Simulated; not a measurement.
**Vibrations at H_i in CaZnF4 (I4_1/a)**

Aim: the vibrational modes that H_i brings to CaZnF4 (I4_1/a) at charge +1. Model: a cell of 48 host atoms with 1 H put in, relaxed beforehand.

Program: an electronic-structure code. Level of theory: plane-wave PAW DFT, r2SCAN; finite-displacement force constants among the atoms nearest to a defect, the others at rest. Results are calculated unless marked as measured.

### Step 1. The structure

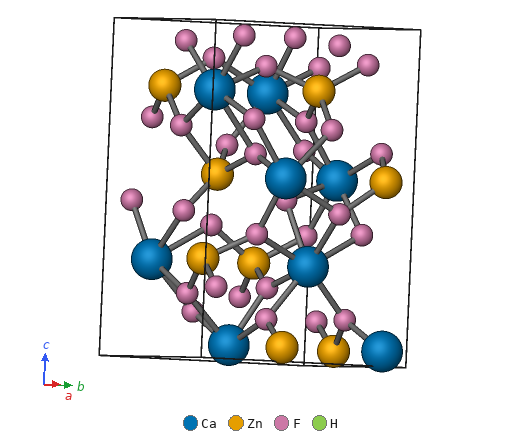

Start, viewed slightly off an axis; calcium blue, zinc orange, fluorine pink, hydrogen green. Bonds to atoms that aren't drawn are left out. H lies hidden behind other atoms in this view. Some periodic images of atoms are drawn too.

The cell holds 49 atoms: 8 Ca, 8 Zn, 32 F and 1 H. Its edges and angles: a = 7.434 Å, b = 7.434 Å, c = 10.984 Å, α = 90.0°, β = 90.0°, γ = 90.0°. It derives from CaZnF4 (space group I4_1/a). Nearest the centre at fractional (0.520, 0.610, 0.455): F24 at 0.89 Å, H49 at 1.14 Å, Zn16 at 1.51 Å, F35 at 2.00 Å, F42 at 2.40 Å, F46 at 2.44 Å, F25 at 2.72 Å, F39 at 2.80 Å. The cell carries charge +1.

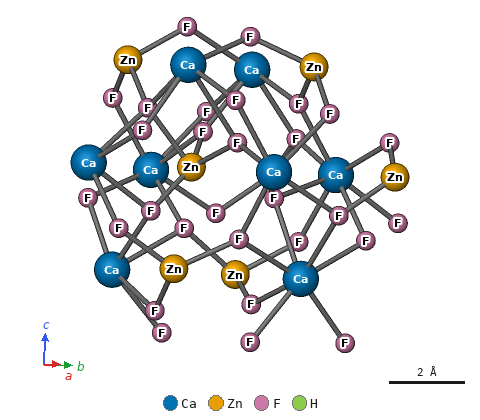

The atoms within 5 Å of the centre. H lies hidden behind other atoms in this view.

The cell's shortest repeat is 7.4 Å.

### Step 2. Vibrational modes, charge +1

Forces under small displacements give the force constants. A mode that lives on the defect needs only the atoms around it, at up to six displacements each.

The 6 atoms nearest to the defect's light atom are displaced in turn, the others stay at rest.

File phon.qp1/input.yaml:

```yaml
crystal:
  lattice:
    - [5.2563342, 5.2563342, 0.0]
    - [-5.2563342, 5.2563342, 0.0]
    - [0.0, 0.0, 10.98360668]
  atoms:
    - { symbol: Ca, position: [0.25117295761, 0.23010859815, 0.2451100555] }
    - { symbol: Ca, position: [0.24299553144, 0.76338031724, 0.75159403777] }
    - { symbol: Ca, position: [0.74358172656, 0.2561589551, 0.75093135085] }
    - { symbol: Ca, position: [0.761382413, 0.73982497523, 0.241165299] }
    - { symbol: Ca, position: [-0.0068693823, 0.00402807091, -0.000275972] }
    - { symbol: Ca, position: [-0.0001321122, 0.4939535257, 0.49645211844] }
    - { symbol: Ca, position: [0.49963374204, -0.00718957168, 0.50187813577] }
    - { symbol: Ca, position: [0.49516149075, 0.50304000715, 0.00055294239] }
    - { symbol: Zn, position: [0.24031026708, 0.26162196555, 0.76079104773] }
    - { symbol: Zn, position: [0.24477944382, 0.73115159681, 0.24858129067] }
    - { symbol: Zn, position: [0.74254197001, 0.2349296777, 0.25032711944] }
    - { symbol: Zn, position: [0.75257519722, 0.75949518595, 0.76135921461] }
    - { symbol: Zn, position: [-0.00706977008, -0.01325222784, 0.49944510236] }
    - { symbol: Zn, position: [0.00691887739, 0.50877705861, -0.00331269566] }
    - { symbol: Zn, position: [0.50182213973, 0.01144046827, -0.00231261182] }
    - { symbol: Zn, position: [0.43802452326, 0.43890211081, 0.50402880895] }
    - { symbol: F, position: [0.44810717625, 0.24683902563, 0.64370897645] }
    - { symbol: F, position: [0.47600038922, 0.6861952189, 0.17521230065] }
    - { symbol: F, position: [0.96862882578, 0.19341098257, 0.16675352256] }
    - { symbol: F, position: [0.94994719094, 0.73348778524, 0.6463925959] }
    - { symbol: F, position: [0.06728625113, 0.21128083034, 0.41959417593] }
    - { symbol: F, position: [0.00323045419, 0.72558843274, 0.89615547199] }
    - { symbol: F, position: [0.50430588425, 0.22436370398, 0.89415150822] }
    - { symbol: F, position: [0.58922393839, 0.70366203281, 0.43637874692] }
    - { symbol: F, position: [0.48951965561, 0.25715391943, 0.39165657827] }
    - { symbol: F, position: [0.44425185767, 0.78520730229, 0.91849804486] }
    - { symbol: F, position: [0.94790983063, 0.28642950056, 0.91340337955] }
    - { symbol: F, position: [0.98600672332, 0.77028811246, 0.39847300632] }
    - { symbol: F, position: [0.02190315471, 0.31560758248, 0.66744636337] }
    - { symbol: F, position: [0.03738869389, 0.77262132864, 0.14902129148] }
    - { symbol: F, position: [0.53375659002, 0.26941931756, 0.14730827317] }
    - { symbol: F, position: [0.53081417637, 0.81409850012, 0.67133601732] }
    - { symbol: F, position: [0.21487114541, 0.4596118674, 0.09737664714] }
    - { symbol: F, position: [0.21868223213, 0.96637017451, 0.58787596319] }
    - { symbol: F, position: [0.69585513009, 0.49188891107, 0.56720283204] }
    - { symbol: F, position: [0.71506903148, 0.95328428218, 0.08942702288] }
    - { symbol: F, position: [0.26268739163, 0.48417174752, 0.84878986836] }
    - { symbol: F, position: [0.31353523, 0.94694296525, 0.33539636152] }
    - { symbol: F, position: [0.8108115255, 0.45884956432, 0.32933516089] }
    - { symbol: F, position: [0.76775272337, 0.98603412488, 0.84579364576] }
    - { symbol: F, position: [0.18914723245, 0.03664049089, 0.83511869482] }
    - { symbol: F, position: [0.24902684011, 0.51436591522, 0.35505599828] }
    - { symbol: F, position: [0.72895435079, 0.01177719957, 0.34293200727] }
    - { symbol: F, position: [0.68454298504, 0.53129838219, 0.82812859359] }
    - { symbol: F, position: [0.27596231332, 0.03318401897, 0.08470547244] }
    - { symbol: F, position: [0.26684441308, 0.56436564437, 0.59336232061] }
    - { symbol: F, position: [0.77732835721, 0.06574518365, 0.58451407831] }
    - { symbol: F, position: [0.77891024129, 0.53802805625, 0.07972414439] }
    - { symbol: H, position: [0.65733182891, 0.62499481664, 0.50091709664] }
  host:
    repeats: [1, 1, 1]
    atoms:
      - { symbol: Ca, position: [0.25, 0.25, 0.25] }
      - { symbol: Ca, position: [0.25, 0.75, 0.75] }
      # ... 46 more atoms of the perfect host
total_charge: 1
basis:
  ecutwfc: 500
  xc_grid: 2
hamiltonian:
  xc: r2scan
kpoints:
  mp_grid: { grid: [1, 1, 1] }
scf:
  occupations: { method: fermi_dirac, width: 0.01 }
  max_iter: 60
output: {}
checkpoint:
  read: "../qp1.relax_smeared.run"
  write: "../phon.qp1.run"
  compress: false
  write_wavefunctions: false
  write_every: 100000
phonons:
  supercell: [1, 1, 1]
  displaced_sites: [15, 23, 31, 34, 38, 48]
```

Started as:

```bash
$ dft run input.yaml --threads 4 --pin off --max-ram 7536MiB --backend cpu --events-out ev --progress --plain --runs-dir out
```

Numbers of over 12 decimals in the logs are rounded to 6 here.

The log of the run:

```text
[... repeated set-up lines and file paths are left out, and long positions are rounded to six places ...]
Warning: basis.xc_grid 2: finite-displacement phonons take 5 at the least, and a number is run as typed, so the frequencies can be off [figures from the program's tests cut]
Engine: dft, x86_64-unknown-linux-gnu
Pseudopotentials: kind: paw
Pseudopotential: Ca, paw, valence charge 10, recommended cutoff 500 eV (meta_gga), Ca.paw
Pseudopotential: Zn, paw, valence charge 12, recommended cutoff 500 eV (meta_gga), Zn.paw
Pseudopotential: F, paw, valence charge 7, recommended cutoff 500 eV (meta_gga), F.paw
Pseudopotential: H, paw, valence charge 1, recommended cutoff 500 eV (meta_gga), H.paw
Functional definition: r2SCAN
  parameter k0 = 0.174
  parameter k1 = 0.065
  parameter a1 = 4.9479
  exchange = r2scan_x(k0 = k0, k1 = k1, a1 = a1)
  correlation = r2scan_c
Crystal: 49 atoms, lattice volume = 606.933 Å³
Basis set: ecut = 500 eV, 15441 PW (Γ), exchange–correlation on 120×120×162 points (8 copies of the dense FFT grid, shifted against one another)
Bands: 249, of which v1, the nominal top of the filled ones, is band 200 counted from 1 (199 counted from 0)
Symmetry: 1 space group operations
k-points: 1
Non-local potential: Ca, projectors of the file, l = 0: 3, l = 1: 2, l = 2: 2
Non-local potential: Zn, projectors of the file, l = 0: 2, l = 1: 2, l = 2: 3, l = 3: 1
Non-local potential: F, projectors of the file, l = 0: 2, l = 1: 2, l = 2: 1
Non-local potential: H, projectors of the file, l = 0: 2, l = 1: 1
PAW form: soft (Blöchl's): semilocal exchange-correlation on the pseudo side does not see the compensation charge
PAW frozen core: Ca, regenerated for the run's functional (the file was generated under x = pbe(κ = 0.804, μ = 0.219515), c = pbe(β = 0.066725))
PAW frozen core: Zn, regenerated for the run's functional (the file was generated under x = pbe(κ = 0.804, μ = 0.219515), c = pbe(β = 0.066725))
PAW frozen core: F, regenerated for the run's functional (the file was generated under x = pbe(κ = 0.804, μ = 0.219515), c = pbe(β = 0.066725))
PAW one-centre angular grid: Ca, 302 points (default); XC on 160 Gauss nodes
PAW one-centre angular grid: Zn, 590 points (default); XC on 261 of its mesh's 2673 points in the sphere
PAW one-centre angular grid: F, 302 points (default); XC on 160 Gauss nodes
PAW one-centre angular grid: H, 302 points (default); XC on 160 Gauss nodes
Initial density: read from a saved state, or passed on in memory by an earlier SCF of this step, an earlier step, the calling program or the single point that the run made first
Stability of the state it starts from, as read at its close in the unpolarized treatment: not read negative (Ritz values of 1 − χ₀K, real part plus size of imaginary part, from 1.0 to 1.4, by its mixing steps under no symmetry)
Initial wavefunctions: those read from a saved state, or passed on in memory by an earlier step or the calling program
Functional: x = r2scan, c = r2scan; τ floored in thin density (d = 2e-4 eV/Å³)
iter 1 solved again at ethr=5.84e-12 eV; its pass at ethr=3.10e-3 eV (dr2=2.34e-8 eV) is discarded
SCF iter   1: F=—  HF=-67182.843453 eV  |F-HF|=—  |Δ(HF+E_count)|=         —  Δρ=1.49e-6  dr2=2.33e-8  dr2_τ=9.36e-10  ethr=5.84e-12  ⟨swp⟩=1.0  Hψ=694  notcnv=0
preconditioner: auto → Resta (q_TF=auto, 2.545 Å⁻¹)  ε∞=3.9  [insulator: Δε(μ)=5.774 eV  Ē_g=17.387 eV  σ=0.010 eV  W_gap=1.00  n_scr=156 (ndim 8)  ℏωp=29.5 eV  f_vac=0.102  D(μ)=0.00/eV (n_scr^D=0)  ε∞_Penn≈3.9]
SCF iter   2: F=—  HF=-67182.843453 eV  |F-HF|=—  |Δ(HF+E_count)|=   1.28e-9  Δρ=9.72e-7  dr2=1.13e-8  dr2_τ=4.88e-10  ethr=5.83e-12  ⟨swp⟩=1.0  Hψ=249  notcnv=0
SCF iter   3: F=—  HF=-67182.843453 eV  |F-HF|=—  |Δ(HF+E_count)|=   1.95e-9  Δρ=6.10e-7  dr2=1.55e-9  dr2_τ=4.35e-10  ethr=2.82e-12  ⟨swp⟩=2.0  Hψ=384  notcnv=0
[...]
SCF 9 converged in 9 iterations: F = -67182.843436 eV  dr2 = 1.50e-12
[...]
SCF 10 converged in 5 iterations: F = -67182.843427 eV  dr2 = 2.17e-12
[...]
SCF 11 converged in 9 iterations: F = -67182.843438 eV  dr2 = 7.99e-13
[...]
SCF 12 converged in 4 iterations: F = -67182.843435 eV  dr2 = 4.72e-12
[...]
SCF 13 converged in 9 iterations: F = -67182.843430 eV  dr2 = 1.70e-12
[...]
SCF 14 converged in 5 iterations: F = -67182.843435 eV  dr2 = 1.11e-12
[...]
SCF 34 converged in 4 iterations: F = -67182.843437 eV  dr2 = 3.95e-12
[...]
SCF 35 converged in 9 iterations: F = -67182.843429 eV  dr2 = 1.44e-12
[...]
SCF 36 converged in 5 iterations: F = -67182.843429 eV  dr2 = 2.39e-12
[...]
SCF 37 converged in 9 iterations: F = -67182.843436 eV  dr2 = 6.49e-13
[...]
SCF 38 converged in 4 iterations: F = -67182.843432 eV  dr2 = 4.68e-12
SCF converged after 2 iterations
Free energy (F): -67182.843453 eV
Harris-Foulkes:  -67182.843453 eV  (|F-HF|=2.91e-11)
Internal energy: -67182.843453 eV  (E = F + TS)
E sigma→0 (E₀):  -67182.843453 eV
Fermi energy:    5.811246 eV
--- Per-component energies (eV) ---
  E_band       = -2261.864628
  E_kinetic    = 9944.640934
  E_local      = -37730.760919  (includes V_loc(G=0)·N_el)
  E_nonlocal   = 7854.043035
  E_hartree    = 14544.248848
  E_xc         = -4620.545662
  E_vxc        = -5695.956958  (∫ρ·V_xc dr)
  E_paw        = -28276.971853  (= ΣΔE_a)
  E_vpaw       = -6110.421741  (= ΣTr[D̂ρ^β])
  E_aug_tail   = 0.032278  (compensation charges beyond the density's cutoff)
  E_vtau       = 388.061019  (kinetic-family band-sum trace: ∫τ·v_τ [+ j·A + Jᵃ·Aᵃ] dr)
  E_ewald      = -28893.299313
  E_core_change = -4.230801  (= ΣΔE_core)
  E_smearing   = -0.000000  (= −TS)
  E_closure    = -0.000000  (closes the sum)
  E_deformation_potential = 13.630639  (in the stress; not in F)
  Σ components = -67182.843453   (vs F -67182.843453, Δ=0.00e0)
--- Forces (eV/Å), atoms counted from 1 ---
  atom   1  Ca     0.00055582     0.00131991    -0.00233058
  atom   2  Ca     0.00087979    -0.00101784     0.00265593
  [... 4 atoms left out ...]
  atom   7  Ca     0.00103206    -0.00151348    -0.00476103
  [... 8 atoms left out ...]
  atom  16  Zn     0.00288864    -0.00413132    -0.00536396
  [... 7 atoms left out ...]
  atom  24  F      0.00447664    -0.00011701     0.00163877
  atom  25  F     -0.00218956     0.00128847     0.00233741
  [... 6 atoms left out ...]
  atom  32  F      0.00187413     0.00044685    -0.00091883
  [... 2 atoms left out ...]
  atom  35  F     -0.00115938     0.00002112    -0.00322046
  [... 3 atoms left out ...]
  atom  39  F     -0.00023531     0.00015880     0.00085756
  [... 2 atoms left out ...]
  atom  42  F      0.00115994    -0.00068791     0.00223678
  [... 3 atoms left out ...]
  atom  46  F     -0.00147622    -0.00078124     0.00146332
  [... 2 atoms left out ...]
  atom  49  H     -0.00612545     0.00490568     0.00159647
  max |Σ_I F_I| component: 1.16e-3 eV/Å
--- Band table (eV) ---
  k-point 0: bands = ["-34.8424", "-34.8287", "-34.8068", "-34.6482", [... 241 left out ...] "14.1349", "14.1471", "14.1586", "14.1999"]
--- Phonons: 36 displaced members + reference (amplitude 0.0025 Å, Σ member SCF iterations 248) ---
  symmetry images taken by strict's conditions (phonons.symmetry_images: auto; settled by no image being taken that strict refuses)
  force constants formed among 6 of 49 sites (Zn 15, F 23, F 31, F 34, F 38, H 48); the other 43 at rest. The modes move the named sites alone.
  the frequencies, the zero-point energy and the sums are of the block with the acoustic sum rule laid on its rows. Row sums over every site: 1.2e-2 eV/Å² at the most
  transpose residual: 9.7e-5 eV/Å²
  largest component of a force at the reference: 6.1e-3 eV/Å on a named site, 5.4e-3 eV/Å on a site at rest
  frequencies among the named sites at Γ of the cell (cm⁻¹): 127.25 135.54 149.94 152.13 170.34 187.59 207.68 240.10 281.38 289.16 303.81 320.69 395.13 403.65 547.58 1036.10 1314.22 1998.49
  unstable modes among the named sites: 0
  frequencies as built, with no sum rule (cm⁻¹): 127.32 135.58 149.77 152.04 170.24 187.52 207.52 239.95 281.41 289.12 303.77 320.69 395.19 403.57 547.64 1035.92 1314.19 1998.42
  zero-point energy: 0.512104 eV/cell   skipped modes (ω ≤ 0): 0
  not written: the harmonic force-constant file, the file of eigenvectors (these modes' are written with the force constants), the density of states and the dispersion, which are of every site
```

Elapsed: 2.8 min, on 4 threads of Intel Xeon Platinum 8488C (Sapphire Rapids), shared host; peak memory 1.2 GiB.

In the SCF lines HF is the Harris–Foulkes energy and dr2 the Hartree energy of the density residual, in eV; the loop may stop once dr2 is under the threshold and the program's other checks hold. Hψ counts applications of the Hamiltonian.

Frequencies (cm⁻¹): 127, 136, 150, 152, 170, 188, 208, 240, 281, 289, 304, 321, 395, 404, 548, 1036, 1314, 1998.

The highest modes, neighbours within 0.3 cm⁻¹ together, with the atoms that hold the largest share of the mass-weighted motion:

```
mode (cm⁻¹)  modes  mostly on  share
       1998      1        H49   0.94
       1314      1        H49   0.98
       1036      1        H49   0.96
        548      1  2 F atoms   0.95
        404      1        F39   0.98
        395      1        F32   0.99
        321      1       Zn16   0.93
        304      1        F35   0.73
        289      1  4 F atoms   0.98
        281      1  2 F atoms   0.95
        240      1  4 F atoms   0.98
        208      1  4 F atoms   0.95
```

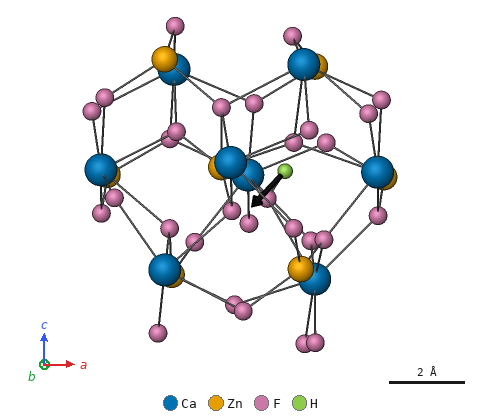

Displacements in the mode at 1998 cm⁻¹; arrows are exaggerated.

The same force constants with one atom's mass changed (harmonic; one of equivalent atoms and modes; a selection: the three modes with most weight on each atom were tried, and rows pass where the shift fits the atom's share). 0.113 u is the muon, whose zero-point motion makes the harmonic value poor.

```
atom  mass (u)  new mass (u)  mode (cm⁻¹)  with the new mass (cm⁻¹)  old over new
 H49     1.008         0.113         1998                      5794         0.345
 H49     1.008         0.113         1314                      3889         0.338
 H49     1.008         0.113         1036                      3032         0.342
 H49     1.008         2.014         1998                      1460         1.369
 H49     1.008         2.014         1314                       938         1.401
 H49     1.008         2.014         1036                       749         1.383
 H49     1.008         3.016         1998                      1232         1.622
 H49     1.008         3.016         1314                       773         1.699
 H49     1.008         3.016         1036                       626         1.654
```

### Step 3. Summary of results

```yaml
atoms_displaced: 6
highest_modes: 1998, 1314, 1036, 548 cm⁻¹
highest_mode_lies_on: H49, share 0.94
```

**Reading.** The highest mode among the displaced atoms lies at 1998 cm⁻¹, with a share of 0.94 on H49. In the relaxed cell the nearest neighbours of H49 are F24 at 1.05 Å, F35 at 1.26 Å and Zn16 at 2.14 Å. The host's own highest mode isn't part of this session. A mode that lies inside the host's spectrum is discrete here only because the far atoms are held, so locality is settled only for modes far above it, such as stretches of hydrogen. Deuterium moves the 1998 cm⁻¹ mode to 1460 cm⁻¹, a ratio of 1.369 against √2 = 1.414 for a hydrogen on a fixed wall. These values are harmonic: anharmonicity lowers a free stretch of hydrogen by some per cent, and for hydrogen in a short hydrogen bond or a bridge it is much larger. Limits: harmonic modes at zero temperature, the far atoms held, one cell of 49 atoms sampled at the zone centre, and r2SCAN's own bond lengths, which move frequencies by a few per cent. The run warns that the grid of the exchange–correlation energy is coarse for finite displacements.

[Logs are printed without paths, hosts, clocks, repeated set-up lines and the standing remarks that a program may print on its own settings, such as how far it seeks lower states.]

[Hosts, paths, dates, database ids (printed as entryN), source tags and the programs' standing remarks are cut or masked in the printed files.]

[For some hosts the program warned that the k-mesh of the response run may be too coarse for force constants and the static dielectric constant; such warnings are not shown here.]
